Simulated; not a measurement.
# How the magnetic order of GdN melts

GdN (space group Fm3̄m, No. 225), with a = 4.999 Å. Classical Heisenberg spins (512 of them), simulated by Monte Carlo with exchange couplings computed with PBEsol with a Hubbard term (U − J = 6.0 eV on Gd, a chosen value on which the result depends).

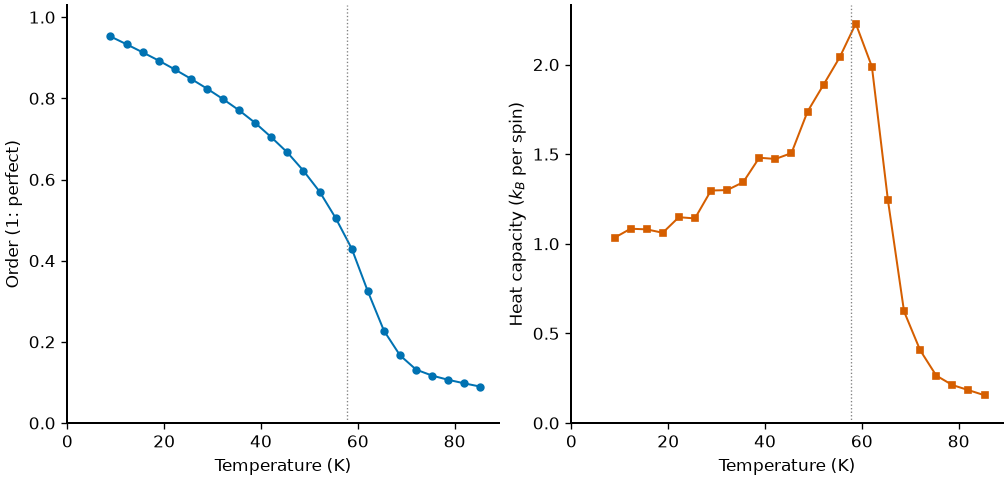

The heat capacity peaks near 58 K, where the ferromagnetic order breaks down. Mean-field theory with the same couplings puts the transition at 72 K, about 20 % higher, because it leaves out the fluctuations of neighbouring spins. Couplings and temperature belong to the order that was computed; the real material may order differently. Above the peak a little order remains because the simulated piece of crystal is finite, and the scatter of the points is statistical. Towards low temperature the heat capacity tends to one k_B per spin, not to zero: the spins are classical vectors.

Measured cost: 5.4 min on 4 threads of Arm Neoverse N1, shared host (SCF, exchange couplings and bands, from a saved state, PBEsol+U, spin-polarised, GdN, 2 atoms, k-mesh 10×10×10, cutoff 420 eV). The earlier runs whose files it reads are not counted.
